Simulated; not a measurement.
**Run report: Cs₃CdBr₅, field-gradient calculation (part 1 of 2)**

Cs₃CdBr₅ (18 atoms in the cell), computed with DFT, PBE, dispersion d3bj, plane waves, PAW, no spin polarisation.

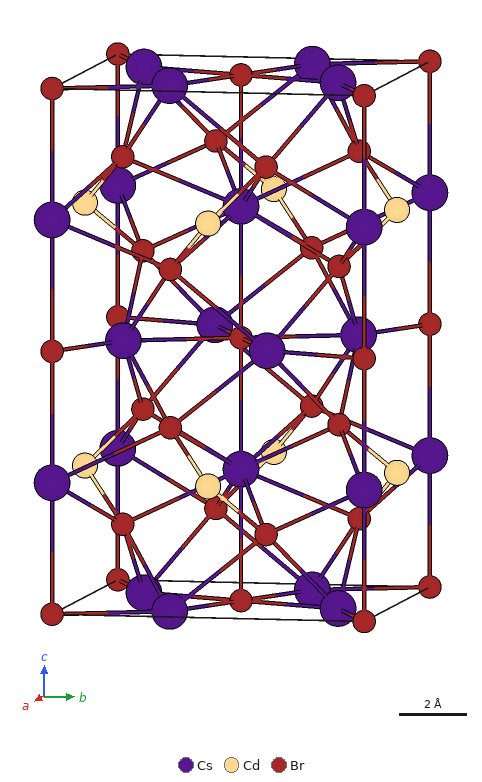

*The structure as given in the input (ball-and-stick view of the cell 2 times as large as that of the calculation, set on its symmetry axes, seen slightly off an axis).*

## Input
```yaml
crystal:
  lattice:
    - [-4.7815, 4.7815, 7.93095]
    - [4.7815, -4.7815, 7.93095]
    - [4.7815, 4.7815, -7.93095]
  atoms:
    - { symbol: Cs, position: [0.25, 0.25, 0.0] }
    - { symbol: Cs, position: [0.75, 0.75, 0.0] }
    - { symbol: Cs, position: [0.6560998868, 0.1560998868, 0.8121997737] }
    - { symbol: Cs, position: [0.1560998868, 0.3439001132, 0.5] }
    - { symbol: Cs, position: [0.3439001132, 0.8439001132, 0.1878002263] }
    - { symbol: Cs, position: [0.8439001132, 0.6560998868, 0.5] }
    - { symbol: Cd, position: [0.25, 0.75, 0.5] }
    - { symbol: Cd, position: [0.75, 0.25, 0.5] }
    - { symbol: Br, position: [0.0, 0.0, 0.0] }
    - { symbol: Br, position: [0.5, 0.5, 0.0] }
    - { symbol: Br, position: [1.0028478722, 0.5028478722, 0.8068053393] }
    - { symbol: Br, position: [0.5028478722, 0.6960425329, 0.5] }
    - { symbol: Br, position: [0.6960425329, 0.1960425329, 0.1931946607] }
    - { symbol: Br, position: [0.1960425329, 1.0028478722, 0.5] }
    - { symbol: Br, position: [0.4971521278, 0.3039574671, 0.5] }
    - { symbol: Br, position: [-0.0028478722, 0.4971521278, 0.1931946607] }
    - { symbol: Br, position: [0.8039574671, -0.0028478722, 0.5] }
    - { symbol: Br, position: [0.3039574671, 0.8039574671, 0.8068053393] }
kpoints:
  mp_grid: { grid: [4, 4, 4] }
scf:
  occupations: { method: fermi_dirac, width: 0.02 }
hamiltonian:
  xc: pbe
  pseudopotentials: { kind: paw }
  dispersion: d3bj
output:
  forces: true
  stress: true
  populations: true
  efg:
    quadrupole_moments_barn: { Cs: -0.00343, Br: 0.2579 }
    contact_densities: true
  write_density: true
  write_potential: true
  elf: true
  volumetric_format: npy
```

Machine: 2 threads of Arm Neoverse V2, 24 GiB of memory available, shared host.

Command:
```bash
dft run input.yaml --threads 2 --pin off --max-ram 5120MiB --backend cpu --events-out ev --progress --plain --runs-dir out
```

## The program's output
```
Cd, Cs: output.efg is read without spin–orbit coupling, which moves field gradients at and beside such atoms by some per cent and up to a factor of two; PAW files take it under magnetization.noncollinear and magnetization.spin_orbit
Engine: dft, aarch64-unknown-linux-gnu
Pseudopotentials: kind: paw
Pseudopotential: Cs, paw, valence charge 9, recommended cutoff 420 eV (normal), Cs.paw
Pseudopotential: Cd, paw, valence charge 20, recommended cutoff 420 eV (normal), Cd.paw
Pseudopotential: Br, paw, valence charge 7, recommended cutoff 420 eV (normal), Br.paw
Functional definition: PBE
  parameter kappa = 0.804
  parameter beta = 0.06672455060314922
  exchange = pbe_x(kappa = kappa, mu = beta*pi^2/3)
  correlation = pbe_c(beta = beta)
Crystal: 18 atoms, lattice volume = 725.293 Å³
Basis set: ecut = 420 eV, 14195 PW (Γ), exchange–correlation on 144×144×144 points (8 copies of the dense FFT grid, shifted against one another)
Bands: 100, of which v1, the nominal top of the filled ones, is band 82 counted from 1 (81 counted from 0)
Symmetry: 16 space group operations
Space group: I4/mcm (ITA 140), of the structure as read, at distance tolerance 9.0e-5 Å
k-points: 13 of 64
Non-local potential: Cs, projectors of the file, l = 0: 3, l = 1: 2, l = 2: 2, l = 3: 2
Non-local potential: Cd, projectors of the file, l = 0: 3, l = 1: 2, l = 2: 2, l = 3: 1
Non-local potential: Br, projectors of the file, l = 0: 2, l = 1: 2, l = 2: 2
PAW form: soft (Blöchl's): semilocal exchange-correlation on the pseudo side does not see the compensation charge
PAW one-centre angular grid: Cs, 194 points (default); XC on 64 Gauss nodes
PAW one-centre angular grid: Cd, 590 points (default); XC on 64 Gauss nodes
PAW one-centre angular grid: Br, 110 points (default); XC on 64 Gauss nodes
Initial density: superposition of atomic densities (neutral atoms: chi_scale 0, normalization atom), corrected by the library's trained network
Initial wavefunctions: pseudopotential atomic-orbital guess
Functional: x = pbe(κ = 0.804, μ = 0.2195149727645171), c = pbe(β = 0.06672455060314922)
SCF iter   1: F=—  HF=-78396.458033 eV  |F-HF|=—  |Δ(HF+E_count)|=         —  Δρ=4.98e-4  dr2=3.19e-3  ethr=1.77e-3  ⟨swp⟩=9.0  Hψ=6338  notcnv=0  defer=53
preconditioner: auto → Resta (q_TF=auto, 2.130 Å⁻¹)  ε∞=3.1  [insulator: Δε(μ)=3.112 eV  Ē_g=11.108 eV  σ=0.020 eV  W_gap=1.00  n_scr=128 (ndim 8)  ℏωp=16.1 eV  f_vac=0.046  D(μ)=0.00/eV (n_scr^D=0)  ε∞_Penn≈3.1]
SCF iter   2: F=—  HF=-78396.464757 eV  |F-HF|=—  |Δ(HF+E_count)|=   6.72e-3  Δρ=2.70e-4  dr2=1.07e-3  ethr=1.95e-6  ⟨swp⟩=3.2  Hψ=3507  notcnv=0  defer=149
SCF iter   3: F=—  HF=-78396.464985 eV  |F-HF|=—  |Δ(HF+E_count)|=   2.28e-4  Δρ=1.60e-4  dr2=2.98e-4  ethr=6.52e-7  ⟨swp⟩=2.2  Hψ=1445  notcnv=0  defer=149
SCF iter   4: F=—  HF=-78396.465247 eV  |F-HF|=—  |Δ(HF+E_count)|=   2.62e-4  Δρ=3.67e-5  dr2=1.42e-5  ethr=1.82e-7  ⟨swp⟩=2.1  Hψ=2026  notcnv=0  defer=149
SCF iter   5: F=—  HF=-78396.465202 eV  |F-HF|=—  |Δ(HF+E_count)|=   4.46e-5  Δρ=1.82e-5  dr2=4.46e-6  ethr=8.66e-9  ⟨swp⟩=2.0  Hψ=2122  notcnv=0  defer=149
SCF iter   6: F=—  HF=-78396.465202 eV  |F-HF|=—  |Δ(HF+E_count)|=   1.97e-7  Δρ=6.23e-6  dr2=4.72e-7  ethr=2.72e-9  ⟨swp⟩=2.0  Hψ=2186  notcnv=0  defer=149
SCF iter   7: F=-78396.465202 eV  HF=-78396.465202 eV  |F-HF|=4.37e-9  |Δ(HF+E_count)|=   9.40e-8  Δρ=1.00e-6  dr2=1.85e-8  ethr=6.10e-11  ⟨swp⟩=21.8  Hψ=12283  notcnv=0
SCF 1 converged in 7 iterations: F = -78396.465202 eV  dr2 = 1.85e-8
  greatest PAW one-centre occupation: 1.000 electrons in one spin orbital (limit 2), on the Cd atom at site 7 (counted from 0), in its partial waves of l = 0
```

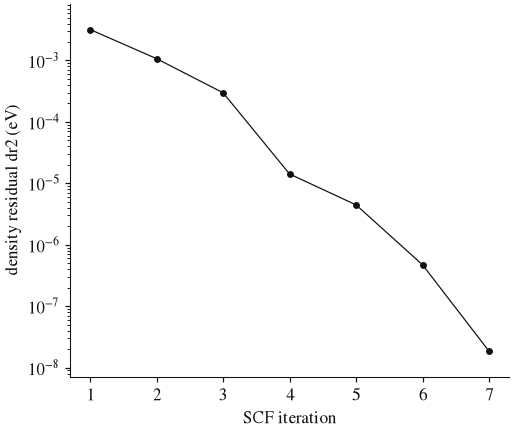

*Convergence of the self-consistent field: density residual dr2 against the SCF iteration.*

The residual falls at every step.

```
SCF converged after 7 iterations
Free energy (F): -78396.465202 eV
Harris-Foulkes:  -78396.465202 eV  (|F-HF|=4.37e-9)
Internal energy: -78396.465202 eV  (E = F + TS)
E sigma→0 (E₀):  -78396.465202 eV
Fermi energy:    4.248676 eV
--- Per-component energies (eV) ---
  E_band       = -1675.219795
  E_kinetic    = 3201.975734
  E_local      = -14562.832329  (includes V_loc(G=0)·N_el)
  E_nonlocal   = 951.909418
  E_hartree    = 6150.005978
  E_xc         = -4048.797633
  E_vxc        = -2243.063197  (∫ρ·V_xc dr)
  E_paw        = -61034.867011  (= ΣΔE_a)
  E_vpaw       = -1323.226392  (= ΣTr[D̂ρ^β])
  E_aug_tail   = 0.000017  (compensation charges beyond the density's cutoff)
  E_ewald      = -9050.080241
  E_disp       = -3.779136  (pairwise vdW)
  E_smearing   = -0.000000  (= −TS)
  E_closure    = 0.000000  (closes the sum)
  Σ components = -78396.465202   (vs F -78396.465202, Δ=0.00e0)
--- Forces (eV/Å), atoms counted from 1 ---
  atom   1  Cs    -0.00000000     0.00000000     0.00000000
  atom   2  Cs     0.00000000     0.00000000     0.00000000
  atom   3  Cs    -0.00881525    -0.00881525     0.00000000
  atom   4  Cs     0.00881525    -0.00881525    -0.00000000
  atom   5  Cs     0.00881525     0.00881525     0.00000000
  atom   6  Cs    -0.00881525     0.00881525    -0.00000000
  atom   7  Cd     0.00000000     0.00000000     0.00000000
  atom   8  Cd     0.00000000     0.00000000     0.00000000
  atom   9  Br    -0.00000000     0.00000000    -0.00000000
  atom  10  Br    -0.00000000     0.00000000    -0.00000000
  atom  11  Br    -0.00921326    -0.00921326    -0.02249299
  atom  12  Br     0.00921326    -0.00921326    -0.02249299
  atom  13  Br     0.00921326     0.00921326    -0.02249299
  atom  14  Br    -0.00921326     0.00921326    -0.02249299
  atom  15  Br    -0.00921326     0.00921326     0.02249299
  atom  16  Br     0.00921326     0.00921326     0.02249299
  atom  17  Br     0.00921326    -0.00921326     0.02249299
  atom  18  Br    -0.00921326    -0.00921326     0.02249299
  max |Σ_I F_I| component: 1.04e-17 eV/Å
--- Stress (GPa, compression-positive) ---
        0.002511      -0.000000      -0.000000
       -0.000000       0.002511       0.000000
        0.000000      -0.000000       0.037446
  P = ⅓ Tr σ = 0.0142 GPa (0.142 kbar)
--- PAW observables at the nuclei: V_zz in 10²¹ V/m², potentials from the cell's mean, atoms counted from 1 ---
  atom   1  Cs V_zz =    -2.130625   η = 0.0000   by run symmetry: allowed   C_q = +0.1767 MHz
            electrostatic potential = -9372.421162 V   contact ρ = 1900600.401219 e/Å³
  atom   2  Cs V_zz =    -2.130625   η = 0.0000   by run symmetry: allowed   C_q = +0.1767 MHz
            electrostatic potential = -9372.421162 V   contact ρ = 1900600.401219 e/Å³
  atom   3  Cs V_zz =    -6.353785   η = 0.1709   by run symmetry: allowed   C_q = +0.5270 MHz
            electrostatic potential = -9372.647245 V   contact ρ = 1900603.794545 e/Å³
  atom   4  Cs V_zz =    -6.353785   η = 0.1709   by run symmetry: allowed   C_q = +0.5270 MHz
            electrostatic potential = -9372.647245 V   contact ρ = 1900603.794545 e/Å³
  atom   5  Cs V_zz =    -6.353785   η = 0.1709   by run symmetry: allowed   C_q = +0.5270 MHz
            electrostatic potential = -9372.647245 V   contact ρ = 1900603.794545 e/Å³
  atom   6  Cs V_zz =    -6.353785   η = 0.1709   by run symmetry: allowed   C_q = +0.5270 MHz
            electrostatic potential = -9372.647245 V   contact ρ = 1900603.794545 e/Å³
  atom   7  Cd V_zz =    -1.654011   η = 0.0000   by run symmetry: allowed
            electrostatic potential = -7701.167611 V   contact ρ = 1035892.142254 e/Å³
  atom   8  Cd V_zz =    -1.654011   η = 0.0000   by run symmetry: allowed
            electrostatic potential = -7701.167611 V   contact ρ = 1035892.142254 e/Å³
  atom   9  Br V_zz =    +0.614862   η = 0.0000   by run symmetry: allowed   C_q = +3.8343 MHz
            electrostatic potential = -4907.298785 V   contact ρ = 293237.224436 e/Å³
  atom  10  Br V_zz =    +0.614862   η = 0.0000   by run symmetry: allowed   C_q = +3.8343 MHz
            electrostatic potential = -4907.298785 V   contact ρ = 293237.224436 e/Å³
  atom  11  Br V_zz =   +23.444063   η = 0.0017   by run symmetry: allowed   C_q = +146.1970 MHz
            electrostatic potential = -4906.015002 V   contact ρ = 293239.639426 e/Å³
  atom  12  Br V_zz =   +23.444063   η = 0.0017   by run symmetry: allowed   C_q = +146.1970 MHz
            electrostatic potential = -4906.015002 V   contact ρ = 293239.639426 e/Å³
  atom  13  Br V_zz =   +23.444063   η = 0.0017   by run symmetry: allowed   C_q = +146.1970 MHz
            electrostatic potential = -4906.015002 V   contact ρ = 293239.639426 e/Å³
  atom  14  Br V_zz =   +23.444063   η = 0.0017   by run symmetry: allowed   C_q = +146.1970 MHz
            electrostatic potential = -4906.015002 V   contact ρ = 293239.639426 e/Å³
  atom  15  Br V_zz =   +23.444063   η = 0.0017   by run symmetry: allowed   C_q = +146.1970 MHz
            electrostatic potential = -4906.015002 V   contact ρ = 293239.639426 e/Å³
  atom  16  Br V_zz =   +23.444063   η = 0.0017   by run symmetry: allowed   C_q = +146.1970 MHz
            electrostatic potential = -4906.015002 V   contact ρ = 293239.639426 e/Å³
  atom  17  Br V_zz =   +23.444063   η = 0.0017   by run symmetry: allowed   C_q = +146.1970 MHz
            electrostatic potential = -4906.015002 V   contact ρ = 293239.639426 e/Å³
  atom  18  Br V_zz =   +23.444063   η = 0.0017   by run symmetry: allowed   C_q = +146.1970 MHz
            electrostatic potential = -4906.015002 V   contact ρ = 293239.639426 e/Å³
--- Band table (eV; the first three rows and the last of 13) ---
  k-point 0: bands = ["-98.5089", "-98.5089", "-59.5894", "-59.5894", "-59.5894", "-59.5894", "-59.5838", "-59.5838", "-17.2786", "-17.2775", "-17.1488", "-17.1328", "-17.1116", "-17.1116", "-10.7969", "-10.7404", "-10.7105", "-10.6905", "-10.6905", "-10.6744", "-10.6524", "-10.6524", "-9.3368", "-9.3007", "-4.6260", "-4.6260", "-4.6214", "-4.6051", "-4.5961", "-4.5961", "-4.5237", "-4.5190", "-4.4879", "-4.4870", "-4.2007", "-4.1982", "-4.1383", "-4.1383", "-4.1057", "-4.1057", "-4.1017", "-4.0702", "-4.0616", "-4.0040", "-4.0040", "-3.9746", "-3.9746", "-3.9660", "-3.8533", "-3.8533", "-3.8524", "-3.8335", "-0.9166", "-0.8637", "0.3605", "0.6305", "0.6305", "0.6872", "0.8059", "0.8059", "1.0356", "1.0645", "1.4408", "1.4408", "1.4894", "1.5307", "1.5908", "1.6118", "1.6118", "1.6259", "1.6910", "1.6980", "1.6980", "1.8162", "1.8162", "1.9097", "2.3902", "2.3902", "2.5310", "2.6008", "2.6588", "2.6588", "5.7660", "6.5870", "8.1672", "8.1900", "8.1900", "8.3571", "8.3656", "8.3656", "8.4748", "8.5908", "8.9571", "9.0083", "9.0370", "9.2037", "9.2037", "9.2269", "9.2863", "9.4874"]
  k-point 1: bands = ["-98.5089", "-98.5089", "-59.5894", "-59.5894", "-59.5894", "-59.5894", "-59.5838", "-59.5838", "-17.2783", "-17.2777", "-17.1449", "-17.1369", "-17.1119", "-17.1112", "-10.7928", "-10.7689", "-10.7067", "-10.6881", "-10.6786", "-10.6623", "-10.6578", "-10.6531", "-9.3281", "-9.3082", "-4.6217", "-4.6129", "-4.6001", "-4.5982", "-4.5936", "-4.5912", "-4.5194", "-4.5193", "-4.4970", "-4.4957", "-4.2312", "-4.1959", "-4.1348", "-4.1139", "-4.1133", "-4.1112", "-4.0911", "-4.0679", "-4.0557", "-4.0200", "-3.9791", "-3.9759", "-3.9708", "-3.9380", "-3.9011", "-3.8920", "-3.8612", "-3.8481", "-0.9092", "-0.8980", "0.4852", "0.6395", "0.6413", "0.6499", "0.7599", "0.8539", "1.1960", "1.2289", "1.3850", "1.3994", "1.4188", "1.4850", "1.5497", "1.5510", "1.5522", "1.6434", "1.6526", "1.6752", "1.7598", "1.7911", "1.8406", "1.8777", "2.3862", "2.4916", "2.5247", "2.5254", "2.5934", "2.6547", "6.0848", "6.5015", "7.8817", "8.0616", "8.1461", "8.2757", "8.3646", "8.5126", "8.5870", "8.7141", "8.7255", "9.0092", "9.0663", "9.1996", "9.3484", "9.3547", "9.3980", "9.4006"]
```

Time and hardware: the run behind this (18 atoms in its input) took 52 s of wall time on 2 threads of Arm Neoverse V2. The machine was shared, so the time is rough. The program was a development build.
